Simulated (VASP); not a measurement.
**Cu2O (Cuprite): GW quasiparticle gap**

Aim: the quasiparticle gap of Cu2O (Cuprite), and what it costs to get it. The cell has space group Pn-3m. The start is a cell from a database of measured crystal structures.

Program: VASP 6.6.1. Level of theory: LDA, no spin polarisation; plane waves and PAW (Cu_GW, O_GW), in the first sound run; inputs show where later runs differ. Results are calculated unless marked as measured.

**What experiment says.**

For Cu2O, cuprite (literature value for bulk), “Importance of surface oxygen vacancies for ultrafast hot carrier relaxation and transport in Cu2O” (2021, arxiv:2103.03167) quotes earlier work: band gap (direct band gap, experimental column) 2.17 eV.

The database entry behind the starting cell differs from later determinations by our own check (0.1 to 0.3 % short, probably kX units), so it need not match the best structure at ambient conditions.

### 1. The starting structure

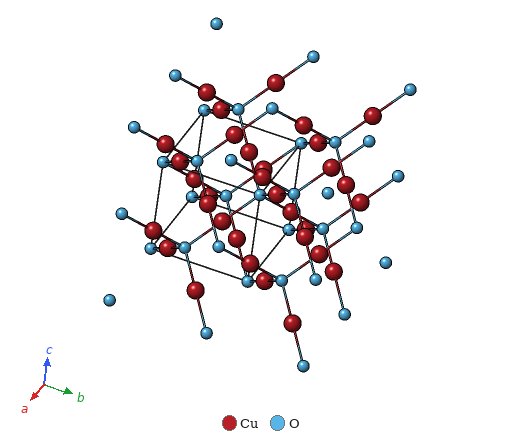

The cell as given, from a free direction (copper red, oxygen blue). 2×2×2 cells are drawn. Bonds to atoms that aren't drawn are left out. Some periodic images of atoms are drawn too.

### 2. Ground state

The orbitals come from a self-consistent LDA run with a tight EDIFF and a narrow smearing. KPOINTS_OPT adds the bands along a path, which shows whether the mesh holds the band edges.

File INCAR:

```
SYSTEM = Cu2O
PREC = Accurate
ENCUT = 440
EDIFF = 1E-08
NELM = 100
ISMEAR = 0
SIGMA = 0.01
LREAL = .FALSE.
ALGO = Normal
GGA = CA
NBANDS = 34
LORBIT = 11
LWAVE = .TRUE.
LCHARG = .FALSE.
KPAR = 8
```

File POSCAR:

```
Cu2O
1.0
    4.2600000000      0.0000000000      0.0000000000
    0.0000000000      4.2600000000      0.0000000000
    0.0000000000      0.0000000000      4.2600000000
Cu O
4 2
Direct
    0.2500000000      0.2500000000      0.2500000000
    0.2500000000      0.7500000000      0.7500000000
    0.7500000000      0.7500000000      0.2500000000
    0.7500000000      0.2500000000      0.7500000000
    0.0000000000      0.0000000000      0.0000000000
    0.5000000000      0.5000000000      0.5000000000
```

File KPOINTS:

```
Automatic mesh
0
Gamma
4 4 4
0 0 0
```

File KPOINTS_OPT:

```
Line mode
12
Line-mode
Reciprocal
  0.00000000   0.00000000   0.00000000 GAMMA
  0.00000000   0.50000000   0.00000000 X

  0.00000000   0.50000000   0.00000000 X
  0.50000000   0.50000000   0.00000000 M

  0.50000000   0.50000000   0.00000000 M
  0.00000000   0.00000000   0.00000000 GAMMA

  0.00000000   0.00000000   0.00000000 GAMMA
  0.50000000   0.50000000   0.50000000 R

  0.50000000   0.50000000   0.50000000 R
  0.00000000   0.50000000   0.00000000 X

  0.50000000   0.50000000   0.00000000 M
  0.50000000   0.50000000   0.50000000 R
```

Potentials, in the order of the species: Cu_GW and O_GW (LDA family, release 64).

Launch:

```bash
mpirun -np 8 vasp_std
```

Output:

```text
[banner, memory and clock lines left out]
running    8 mpi-ranks, on    1 nodes
 distrk:  each k-point on    1 cores,    8 groups
 distr:  one band on    1 cores,    1 groups

 POSCAR found type information on POSCAR CuO
 POSCAR found :  2 types and       6 ions
|                                                                             |
|           W    W    AA    RRRRR   N    N  II  N    N   GGGG   !!!           |
|           W    W   A  A   R    R  NN   N  II  NN   N  G    G  !!!           |
|           W    W  A    A  R    R  N N  N  II  N N  N  G       !!!           |
|           W WW W  AAAAAA  RRRRR   N  N N  II  N  N N  G  GGG   !            |
|           WW  WW  A    A  R   R   N   NN  II  N   NN  G    G                |
|           W    W  A    A  R    R  N    N  II  N    N   GGGG   !!!           |
|                                                                             |
|     For optimal performance we recommend to set                             |
|       NCORE = 2 up to number-of-cores-per-socket                            |
|     NCORE specifies how many cores store one orbital (NPAR=cpu/NCORE).      |
|     This setting can greatly improve the performance of VASP for DFT.       |
|     The default, NCORE=1 might be grossly inefficient on modern             |
|     multi-core architectures or massively parallel machines. Do your        |
|     Unfortunately you need to use the default for GW and RPA                |
|     calculations (for HF NCORE is supported but not extensively tested      |
|     yet).                                                                   |
|                                                                             |

 LDA part: xc-table for (Slater(with rela. corr.)+CA(PZ))
 , standard interpolation
 POSCAR, INCAR and KPOINTS ok, starting setup
 FFT: planning ... GRIDC
 FFT: planning ... GRID_SOFT
 FFT: planning ... GRID
 WAVECAR not read
 entering main loop
       N       E                     dE             d eps       ncg     rms          rms(c)
DAV:   1     0.574014978009E+03    0.57401E+03   -0.26713E+04   688   0.164E+03
DAV:   2     0.198639873834E+02   -0.55415E+03   -0.53128E+03   786   0.551E+02
DAV:   3    -0.359238214052E+02   -0.55788E+02   -0.54142E+02   916   0.191E+02
DAV:   4    -0.385676840533E+02   -0.26439E+01   -0.26154E+01  1006   0.455E+01
DAV:   5    -0.386502665404E+02   -0.82582E-01   -0.82289E-01   922   0.783E+00    0.217E+01
DAV:   6    -0.364558353097E+02    0.21944E+01   -0.67737E+01   908   0.119E+02    0.389E+01
DAV:   7    -0.328811236024E+02    0.35747E+01   -0.11338E+01   848   0.655E+01    0.120E+01
DAV:   8    -0.326849986756E+02    0.19612E+00   -0.32546E+00  1014   0.210E+01    0.427E+00
DAV:   9    -0.326320866725E+02    0.52912E-01   -0.17866E-01   980   0.511E+00    0.516E-01
DAV:  10    -0.326297353312E+02    0.23513E-02   -0.21917E-02   912   0.150E+00    0.198E-01
DAV:  11    -0.326293565034E+02    0.37883E-03   -0.42235E-03  1048   0.753E-01    0.109E-01
DAV:  12    -0.326292025597E+02    0.15394E-03   -0.40085E-04   936   0.288E-01    0.234E-02
DAV:  13    -0.326291999553E+02    0.26044E-05   -0.99923E-05  1062   0.772E-02    0.784E-03
DAV:  14    -0.326292000236E+02   -0.68381E-07   -0.45706E-06   790   0.223E-02    0.550E-03
DAV:  15    -0.326292001292E+02   -0.10553E-06   -0.42646E-07  1116   0.684E-03    0.474E-03
DAV:  16    -0.326291997411E+02    0.38809E-06   -0.12204E-06  1116   0.142E-02    0.866E-04
DAV:  17    -0.326291997470E+02   -0.58826E-08   -0.75749E-08   730   0.233E-03
   1 F= -.32629200E+02 E0= -.32629200E+02  d E =-.189358E-70
 Start KPOINTS_OPT (optional k-point list driver)
k-point batch [1-10\72]
       N       E                     dE             ncg
DAV:   1     0.530683800175E+04    0.10259E+04      680
DAV:   2    -0.909827216334E+02   -0.53978E+04      780
DAV:   3    -0.578295792851E+03   -0.48731E+03      896
DAV:   4    -0.606814669505E+03   -0.28519E+02      968
DAV:   5    -0.607698870641E+03   -0.88420E+00      992
DAV:   6    -0.607720614457E+03   -0.21744E-01     1006
DAV:   7    -0.607721083659E+03   -0.46920E-03      936
DAV:   8    -0.607721098925E+03   -0.15266E-04     1002
DAV:   9    -0.607721099256E+03   -0.33093E-06      912
DAV:  10    -0.607721099267E+03   -0.11240E-07      720
DAV:  11    -0.607721099270E+03   -0.26414E-08      600
[...]
k-point batch [71-72\72]
       N       E                     dE             ncg
DAV:   1     0.147501063799E+05   -0.26815E+04      136
DAV:   2     0.136745839737E+05   -0.10755E+04      158
DAV:   3     0.135987344794E+05   -0.75849E+02      172
DAV:   4     0.135938932203E+05   -0.48413E+01      224
DAV:   5     0.135937908349E+05   -0.10239E+00      166
DAV:   6     0.135937869446E+05   -0.38903E-02      208
DAV:   7     0.135937868858E+05   -0.58812E-04      156
DAV:   8     0.135937868822E+05   -0.36491E-05      224
DAV:   9     0.135937868821E+05   -0.58040E-07      154
DAV:  10     0.135937868821E+05   -0.31050E-08      136
 writing wavefunctions
```

Elapsed: 25 s, on 8 MPI ranks of Intel Xeon Platinum 8259CL at 2.50GHz (Skylake/Cascade Lake), shared host; peak memory 1.4 GiB.

The logs omit lines about the potential files and the build; timing stands in the text.

OUTCAR, selected parts (step 2):

```text
ion  position               nearest neighbor table
   1  0.250  0.250  0.250-   5 1.84   6 1.84
   2  0.250  0.750  0.750-   5 1.84   6 1.84
   3  0.750  0.750  0.250-   5 1.84   6 1.84
   4  0.750  0.250  0.750-   5 1.84   6 1.84
   5  0.000  0.000  0.000-   1 1.84   2 1.84   3 1.84   4 1.84
   6  0.500  0.500  0.500-   1 1.84   2 1.84   3 1.84   4 1.84

  LATTYP: Found a simple cubic cell.
 ALAT       =     4.2600000000

 Subroutine GETGRP returns: Found 48 space group operations
 (whereof 24 operations were pure point group operations)

The static configuration has the point symmetry T_d .
 The point group associated with its full space group is O_h .

 Found     10 irreducible k-points:

   k-points           NKPTS =     10   k-points in BZ     NKDIM =     10   number of bands    NBANDS=     34

   dimension x,y,z NGX =    30 NGY =   30 NGZ =   30
   dimension x,y,z NGXF=    60 NGYF=   60 NGZF=   60

   ENCUT  =  440.0 eV  32.34 Ry    5.69 a.u.   7.29  7.29  7.29*2*pi/ulx,y,z

   NELECT =      56.0000    total number of electrons

 k-points in reciprocal lattice and weights: Automatic mesh
   0.00000000  0.00000000  0.00000000       0.016
   0.25000000  0.00000000  0.00000000       0.094
   0.50000000  0.00000000  0.00000000       0.047
   0.25000000  0.25000000  0.00000000       0.188
   0.50000000  0.25000000  0.00000000       0.188
   0.50000000  0.50000000  0.00000000       0.047
   0.25000000  0.25000000  0.25000000       0.125
   0.50000000  0.25000000  0.25000000       0.188
   0.50000000  0.50000000  0.25000000       0.094
   0.50000000  0.50000000  0.50000000       0.016

 average (electrostatic) potential at core
       1 -56.4649       2 -56.4649       3 -56.4649       4 -56.4649       5 -74.5646
       6 -74.5646

 E-fermi :   3.1787

 k-point     1 :       0.0000    0.0000    0.0000
  band No.  band energies     occupation
    ...
     24       1.4907      2.00000
     25       1.4907      2.00000
     26       3.0544      2.00000
     27       3.0544      2.00000
     28       3.0544      2.00000
     29       3.5965      0.00000
     30       4.2718      0.00000
     31       4.2718      0.00000
     32      10.9319      0.00000
     33      10.9319      0.00000
    ...

 k-point     2 :       0.2500    0.0000    0.0000
  band No.  band energies     occupation
    ...
     24       1.5068      2.00000
     25       1.5068      2.00000
     26       1.6900      2.00000
     27       2.9013      2.00000
     28       2.9013      2.00000
     29       4.1270      0.00000
     30       5.1901      0.00000
     31       5.6453      0.00000
     32      10.0182      0.00000
     33      10.3938      0.00000
    ...

 k-point     3 :       0.5000    0.0000    0.0000
  band No.  band energies     occupation
    ...
     24       1.3737      2.00000
     25       1.8707      2.00000
     26       1.8707      2.00000
     27       2.6457      2.00000
     28       2.6457      2.00000
     29       5.3248      0.00000
     30       5.3248      0.00000
     31       7.2700      0.00000
     32       7.2700      0.00000
     33      10.3855      0.00000
    ...

  Total       -4.9658520     -4.9658520     -4.9658520      0.0000000      0.0000000     -0.0000000
  in kB     -102.9142612   -102.9142612   -102.9142612      0.0000000      0.0000000     -0.0000000
  external PRESSURE =    -102.9142612 kB  Pullay stress =       0.0000000 kB

  energy-cutoff  :      440.00
  volume of cell :       77.31
      direct lattice vectors                 reciprocal lattice vectors
     4.260000000  0.000000000  0.000000000     0.234741784  0.000000000  0.000000000
     0.000000000  4.260000000  0.000000000     0.000000000  0.234741784  0.000000000
     0.000000000  0.000000000  4.260000000     0.000000000  0.000000000  0.234741784

 POSITION                                       TOTAL-FORCE (eV/Angst)
 -----------------------------------------------------------------------------------
      1.06500      1.06500      1.06500         0.000000      0.000000      0.000000
      1.06500      3.19500      3.19500        -0.000000      0.000000     -0.000000
      3.19500      3.19500      1.06500         0.000000     -0.000000      0.000000
      3.19500      1.06500      3.19500         0.000000      0.000000      0.000000
      0.00000      0.00000      0.00000         0.000000     -0.000000      0.000000
      2.13000      2.13000      2.13000         0.000000     -0.000000      0.000000
 -----------------------------------------------------------------------------------
    total drift:                                0.000000      0.000000      0.000000

  FREE ENERGIE OF THE ION-ELECTRON SYSTEM (eV)
  ---------------------------------------------------
  free  energy   TOTEN  =       -32.6291997470 eV

  energy  without entropy=      -32.6291997470  energy(sigma->0) =      -32.62919975

 total charge
# of ion       s       p       d       f       tot
--------------------------------------------------
    1        0.425   0.325   9.145   0.018   9.913
    2        0.425   0.325   9.145   0.018   9.913
    3        0.425   0.325   9.145   0.018   9.913
    4        0.425   0.325   9.145   0.018   9.913
    5        1.512   3.428   0.000   0.000   4.940
    6        1.512   3.428   0.000   0.000   4.940
--------------------------------------------------
tot          4.724   8.155  36.581   0.071  49.532

[... 3 further parts left out ...]
```

This step gave:

```yaml
free_energy_toten: -32.63 eV
fermi_energy: 3.179 eV
pressure: -10.29 GPa
least_gap_on_mesh_and_path: 0.5421 eV
least_direct_gap_on_mesh_and_path: 0.5421 eV
```

The highest empty bands on the path are converged less tightly, to about 0.1 eV. Electronic bands along the path, in eV, zero at the valence-band top; v1 is the highest filled band, c1 the lowest empty one:

```csv
point,v4,v3,v2,v1,c1,c2,c3,c4
Γ,-1.56,0.00,0.00,0.00,0.54,1.22,1.22,7.88
X,-1.18,-1.18,-0.41,-0.41,2.27,2.27,4.22,4.22
M,-1.20,-1.20,-0.67,-0.67,1.91,1.91,3.85,3.85
Γ,-1.56,0.00,0.00,0.00,0.54,1.22,1.22,7.88
R,-1.02,-0.57,-0.57,-0.57,2.44,2.44,2.44,4.86
X,-1.18,-1.18,-0.41,-0.41,2.27,2.27,4.22,4.22
jump to M,-1.20,-1.20,-0.67,-0.67,1.91,1.91,3.85,3.85
R,-1.02,-0.57,-0.57,-0.57,2.44,2.44,2.44,4.86
```

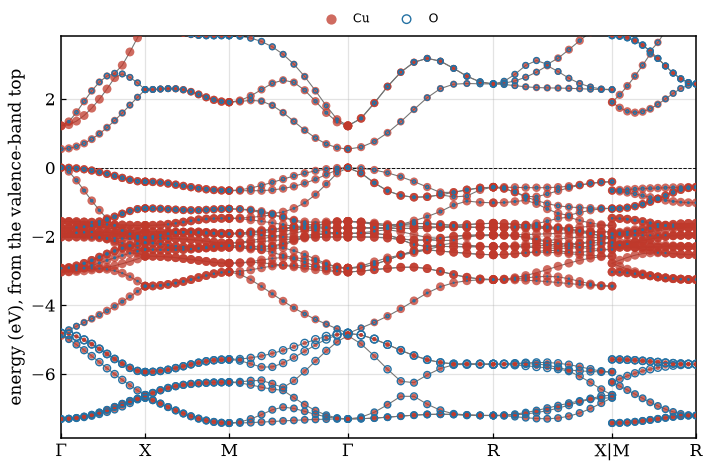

Electronic bands along the path; dots are coloured as in the legend, and their area grows with the weight.

The cell has a gap of 0.542 eV on mesh and path and a pressure of -10.3 GPa, which holds the misfit of the given cell and coordinates with this functional, and any error of cutoff, mesh and data sets.

### 3. Empty bands, functional LDA

ALGO = Exact makes the empty bands from the converged ground state in one step. LOPTICS writes the k-derivatives of the orbitals (WAVEDER), which give the long-wavelength limit of the screening.

File INCAR:

```
SYSTEM = Cu2O
PREC = Accurate
ENCUT = 440
ISMEAR = 0
SIGMA = 0.01
LREAL = .FALSE.
GGA = CA
NBANDS = 504
ALGO = Exact
NELM = 1
LWAVE = .TRUE.
LCHARG = .FALSE.
LOPTICS = .TRUE.
NEDOS = 1000
CSHIFT = 0.1
```

POSCAR is that of step 2.

KPOINTS is that of step 2.

Launch:

```bash
mpirun -np 8 vasp_std
```

Output:

```text
[banner, memory and clock lines left out]
running    8 mpi-ranks, on    1 nodes
 distrk:  each k-point on    8 cores,    1 groups
 distr:  one band on    1 cores,    8 groups

 POSCAR found type information on POSCAR CuO
 POSCAR found :  2 types and       6 ions
 [... a notice as in an earlier step ...]

 LDA part: xc-table for (Slater(with rela. corr.)+CA(PZ))
 , standard interpolation
 found WAVECAR, reading the header
  number of bands has changed, file:    34 present:   504
  trying to continue reading WAVECAR, but it might fail
 POSCAR, INCAR and KPOINTS ok, starting setup
 FFT: planning ... GRIDC
 FFT: planning ... GRID_SOFT
 FFT: planning ... GRID
 reading WAVECAR
 random initialization beyond band           34
 the WAVECAR file was read successfully
 initial charge from wavefunction
 entering main loop
       N       E                     dE             d eps       ncg     rms          rms(c)
DIA:   1    -0.326291997516E+02   -0.32629E+02    0.00000E+00     0   0.000E+00
   1 F= -.32629200E+02 E0= -.32629200E+02  d E =-.338520E-25
 writing wavefunctions
 optical routines
 imaginary and real dielectric function
 recalculating local potential from charge density
 direction            1
 direction            2
 direction            3
```

Wall time 18 s (8 MPI ranks); peak memory 1.9 GiB.

OUTCAR, selected parts (step 3):

```text
 Found     10 irreducible k-points:

   k-points           NKPTS =     10   k-points in BZ     NKDIM =     10   number of bands    NBANDS=    504

   NELECT =      56.0000    total number of electrons

 E-fermi :   3.1254

 k-point     1 :       0.0000    0.0000    0.0000
  band No.  band energies     occupation
    ...
     24       1.4908      2.00000
     25       1.4908      2.00000
     26       3.0544      2.00000
     27       3.0544      2.00000
     28       3.0544      2.00000
     29       3.5965      0.00000
     30       4.2718      0.00000
     31       4.2718      0.00000
     32      10.9319      0.00000
     33      10.9319      0.00000
    ...

 k-point     2 :       0.2500    0.0000    0.0000
  band No.  band energies     occupation
    ...
     24       1.5068      2.00000
     25       1.5068      2.00000
     26       1.6900      2.00000
     27       2.9014      2.00000
     28       2.9014      2.00000
     29       4.1270      0.00000
     30       5.1901      0.00000
     31       5.6453      0.00000
     32      10.0182      0.00000
     33      10.3913      0.00000
    ...

  Total       -4.9749613     -4.9749613     -4.9749613     -0.0000000     -0.0000000      0.0000000
  in kB     -103.1030456   -103.1030456   -103.1030456     -0.0000000     -0.0000000      0.0000000
  external PRESSURE =    -103.1030456 kB  Pullay stress =       0.0000000 kB

 POSITION                                       TOTAL-FORCE (eV/Angst)
 -----------------------------------------------------------------------------------
      1.06500      1.06500      1.06500         0.000000      0.000000     -0.000000
      1.06500      3.19500      3.19500        -0.000000      0.000000      0.000000
      3.19500      3.19500      1.06500         0.000000     -0.000000      0.000000
      3.19500      1.06500      3.19500        -0.000000     -0.000000     -0.000000
      0.00000      0.00000      0.00000        -0.000000      0.000000      0.000000
      2.13000      2.13000      2.13000        -0.000000     -0.000000     -0.000000
 -----------------------------------------------------------------------------------
    total drift:                                0.000000      0.000000      0.000000

  FREE ENERGIE OF THE ION-ELECTRON SYSTEM (eV)
  ---------------------------------------------------
  free  energy   TOTEN  =       -32.6291997516 eV

  energy  without entropy=      -32.6291997516  energy(sigma->0) =      -32.62919975

 plasma frequency squared (from intraband transitions) (eV^2)
  --------------------------------------------------------------------------------------
       0.000       0.000       0.000
       0.000       0.000       0.000
       0.000       0.000       0.000

[... 8 parts as in an earlier step ...]

[... 5 further parts left out ...]
```

WAVECAR now holds 504 bands for 56 electrons. Its independent-particle dielectric tensor has xx, yy, zz = 11.8, 11.8, 11.8 on this mesh, which isn't tested for convergence in mesh or bands and lacks local fields.

(Continued in part 2 of 4.)

[Lines on the potential files, build, host, timing and source positions are cut from VASP's logs without a mark.]

[Logs are printed without paths, hosts, clocks, repeated set-up lines and the standing remarks that a program may print on its own settings, such as how far it seeks lower states.]

[Hosts, paths, dates, database ids (printed as entryN), source tags and the programs' standing remarks are cut or masked in the printed files.]

[Pressures printed for these runs are not shown converged in the cutoff: they can be off by several GPa and have the wrong sign.]

[In band tables of VASP the shares of atoms and orbitals are scaled to a sum of 1 inside the atoms' spheres.]
